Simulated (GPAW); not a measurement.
## LaCrGe3: parallel, opposed and spinless runs

Aim: find out whether LaCrGe3 carries moments, and which collinear order costs least.

Main program and level: GPAW 26.7.0; PBE; plane waves with GPAW's PAW setups, scalar-relativistic.

**Measured values to reproduce.**

For LaCrGe3, hexagonal BaNiO3-type (earlier literature measurement), “Magnetic fluctuations in the itinerant ferromagnet LaCrGe3 studied by 139La NMR” (2019, arxiv:1906.00249) quotes earlier work: moment (ordered Cr moment along c from neutron diffraction) 1.22 μB.

This is a report of a sequence of runs, with most program output left out.

## Step 1: Starting point

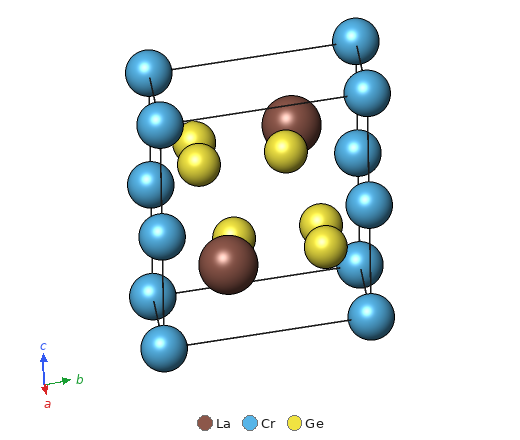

The starting structure, seen slightly off an axis (lanthanum brown, chromium blue, germanium yellow). Some periodic images of atoms are drawn too.

## Step 2: Order 1, typed as ferro ++

Parallel moments need no larger cell; this start tests for a ferromagnetic state only.

Input file order1.py:

```python
import json
import numpy as np
from ase import Atoms
from ase.parallel import paropen, parprint
from gpaw import GPAW

atoms = Atoms(['La', 'La', 'Cr', 'Cr', 'Ge', 'Ge', 'Ge', 'Ge', 'Ge', 'Ge'],
    cell=[[6.2004, 0.0, 0.0],
         [-3.1002, 5.36970391, 0.0],
         [0.0, 0.0, 5.766]],
    scaled_positions=[[0.33333333, 0.66666667, 0.75],
         [0.66666667, 0.33333333, 0.25],
         [0.0, 0.0, 0.0],
         [0.0, 0.0, 0.5],
         [0.19335, 0.3867, 0.25],
         [0.80665, 0.19335, 0.75],
         [0.6133, 0.80665, 0.25],
         [0.80665, 0.6133, 0.75],
         [0.19335, 0.80665, 0.25],
         [0.3867, 0.19335, 0.75]],
    pbc=True,
    magmoms=[0.0, 0.0, 2.5, 2.5, 0.0, 0.0, 0.0, 0.0, 0.0, 0.0])
atoms.calc = GPAW(mode={'name': 'pw', 'ecut': 700},
    xc='PBE',
    kpts={'size': (6, 6, 6), 'gamma': True},
    occupations={'name': 'fermi-dirac', 'width': 0.05},
    convergence={'density': 1e-05, 'energy': 1e-05},
    maxiter=200,
    symmetry={'tolerance': 1e-4},
    txt='order1.txt')
e = atoms.get_potential_energy(force_consistent=True)
res = {'free_energy': e, 'energy_sigma0': atoms.get_potential_energy(), 'fermi_energy': atoms.calc.get_fermi_level()}
res['moments'] = atoms.get_magnetic_moments().tolist()
res['total'] = atoms.get_magnetic_moment()
parprint('site moments (muB):', np.round(res['moments'], 3))
parprint(f"total moment: {res['total']:.3f} muB")
parprint(f'free energy: {e:.6f} eV')
atoms.calc.write('order1.gpw')
with paropen('results.json', 'w') as f:
    json.dump(res, f)
```

Launch:

```sh
$ OMP_NUM_THREADS=1 mpirun -n 4 gpaw python order1.py > order1.log
```

The job ended after 3.8 min (4 MPI ranks of Arm Neoverse V1, shared host; peak memory 1.8 GiB; 15 min of CPU time).

Spin moment in the augmentation sphere by atom:

| atom | spin moment in the augmentation sphere (μB) |
| --- | --- |
| La1 | -0.04 |
| La2 | -0.04 |
| Cr3 | 1.56 |
| Cr4 | 1.56 |
| Ge5 | -0.03 |
| Ge6 | -0.03 |
| Ge7 | -0.03 |
| Ge8 | -0.03 |
| Ge9 | -0.03 |
| Ge10 | -0.03 |

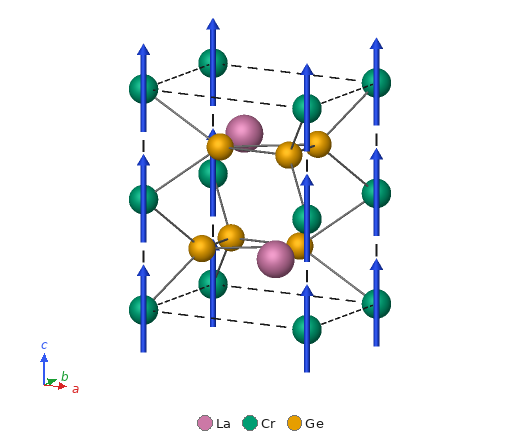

Spin moment in the augmentation sphere as arrows, the longest 1.56 μB. Up and down stand for the sign. Arrows give size and sign along the axis of quantisation, drawn up and down the page. Bonds to atoms that aren't drawn are left out. Some periodic images of atoms are drawn too.

This step gave:

```yaml
magnetization: 2.740 μB
final_state: ferromagnetic
```

After 19 cycles the largest moment stands at 1.56 μB.

## Step 3: Order 2, typed as antiferro +-

Reversing part of the moments tests the sign of the couplings between them.

order2.py is the script of step 2 with these lines changed:

```diff
@@ -21,3 +21,3 @@
     pbc=True,
-    magmoms=[0.0, 0.0, 2.5, 2.5, 0.0, 0.0, 0.0, 0.0, 0.0, 0.0])
+    magmoms=[0.0, 0.0, 2.5, -2.5, 0.0, 0.0, 0.0, 0.0, 0.0, 0.0])
 atoms.calc = GPAW(mode={'name': 'pw', 'ecut': 700},
@@ -29,3 +29,3 @@
     symmetry={'tolerance': 1e-4},
-    txt='order1.txt')
+    txt='order2.txt')
 e = atoms.get_potential_energy(force_consistent=True)
@@ -37,3 +37,3 @@
 parprint(f'free energy: {e:.6f} eV')
-atoms.calc.write('order1.gpw')
+atoms.calc.write('order2.gpw')
 with paropen('results.json', 'w') as f:
```

Launch:

```sh
$ OMP_NUM_THREADS=1 mpirun -n 4 gpaw python order2.py > order2.log
```

Wall time 5.1 min (4 MPI ranks); peak memory 1.8 GiB.

Spin moment in the augmentation sphere by atom:

| atom | spin moment in the augmentation sphere (μB) |
| --- | --- |
| La1 | 0.00 |
| La2 | 0.00 |
| Cr3 | 1.76 |
| Cr4 | -1.76 |
| Ge5 | 0.00 |
| Ge6 | 0.00 |
| Ge7 | 0.00 |
| Ge8 | 0.00 |
| Ge9 | 0.00 |
| Ge10 | 0.00 |

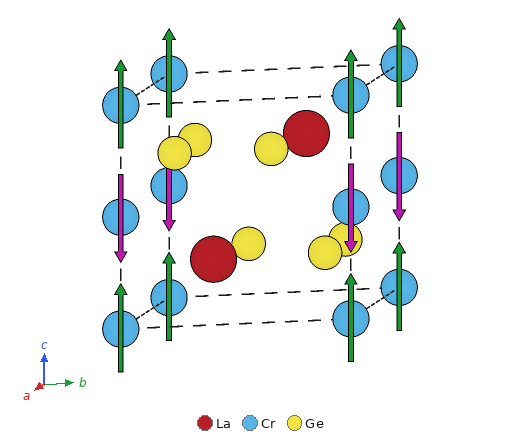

Spin moment in the augmentation sphere as arrows, the longest 1.76 μB. Up and down stand for the sign. Arrows give size and sign along the axis of quantisation, drawn up and down the page. The two directions have two colours. Some periodic images of atoms are drawn too.

Read from the output:

| Property | Result |
| --- | --- |
| magnetization | 0 μB |
| final state | antiferromagnetic |

It lies 88.0 meV a seeded atom over the first start, and its largest moment is 1.76 μB against 1.56 μB.

## Step 4: Run 3 (no spin polarisation)

A run without seeds gives the energy of the state without moments.

nospin.py is the script of step 3 with these lines changed:

```diff
@@ -20,4 +20,3 @@
          [0.3867, 0.19335, 0.75]],
-    pbc=True,
-    magmoms=[0.0, 0.0, 2.5, -2.5, 0.0, 0.0, 0.0, 0.0, 0.0, 0.0])
+    pbc=True)
 atoms.calc = GPAW(mode={'name': 'pw', 'ecut': 700},
@@ -29,11 +28,7 @@
     symmetry={'tolerance': 1e-4},
-    txt='order2.txt')
+    txt='nospin.txt')
 e = atoms.get_potential_energy(force_consistent=True)
 res = {'free_energy': e, 'energy_sigma0': atoms.get_potential_energy(), 'fermi_energy': atoms.calc.get_fermi_level()}
-res['moments'] = atoms.get_magnetic_moments().tolist()
-res['total'] = atoms.get_magnetic_moment()
-parprint('site moments (muB):', np.round(res['moments'], 3))
-parprint(f"total moment: {res['total']:.3f} muB")
 parprint(f'free energy: {e:.6f} eV')
-atoms.calc.write('order2.gpw')
+atoms.calc.write('nospin.gpw')
 with paropen('results.json', 'w') as f:
```

Launch:

```sh
$ OMP_NUM_THREADS=1 mpirun -n 4 gpaw python nospin.py > nospin.log
```

The job ended after 2 min (4 MPI ranks; peak memory 1.5 GiB; 8.1 min of CPU time).

Numbers from this step:

```yaml
final_state: non-magnetic (no spin polarisation)
```

It lies 208 meV a seeded atom over the first start.

## Step 5: Energies of the orders

These are free energies at a smearing of 0.05 eV, so its entropy term is in the differences. They are divided by the number of seeded atoms, so that cells of unlike size compare.

Orders:

| start | final state | typed order kept | energy over the lowest (meV a seeded atom) | largest site moment (μB) | net moment (μB a primitive cell) | mesh matched | CPU time (s) |
| --- | --- | --- | --- | --- | --- | --- | --- |
| ferro ++ | ferromagnetic | yes | 0 | 1.562 | 2.74 | yes | 909.1 |
| antiferro +- | antiferromagnetic | yes | 88.04 | 1.756 | 0 | yes | 1222 |
| no spin polarisation | non-magnetic | - | 208.2 | 0 | 0 | yes | 487.3 |

## Step 6: What came out

| Quantity | Value |
| --- | --- |
| lowest state found | ferromagnetic (typed ferro ++) |
| largest site moment | 1.56 μB |
| next state | antiferromagnetic, 88.0 meV a seeded atom higher |
| energy gained by spin polarisation | 208 meV a seeded atom |

In words: The lowest state found is ferromagnetic, reached from the start ferro ++, with moments up to 1.56 μB. The next state costs 88 meV a seeded atom. This is the lowest of 3 finished starts, no proof of the ground state. Computed site moments are spin alone, inside the augmentation sphere; measured ones also hold the orbital part and what lies outside the sphere, and fluctuations can lower them.

Computed beside measured:

| quantity | measured | PBE |
| --- | --- | --- |
| moment (Cr) (μB) | 1.22 | 1.56 (+28.0 %) |

Measured values from arxiv:1906.00249 (2019).

How well it matches: The moment is off by +28.0 %. No cell relaxation is part of this session.

[Logs and program files are shortened in this print: banners, set-up blocks, solver, clock and traceback lines can be left out without a mark of their own.]

[Logs are printed without paths, hosts, clocks, repeated set-up lines and the standing remarks that a program may print on its own settings, such as how far it seeks lower states.]

[Hosts, paths, dates, database ids (printed as entryN), source tags and the programs' standing remarks are cut or masked in the printed files.]

[Where a cell is said to come from a database of computed structures, the database is the Materials Project.]
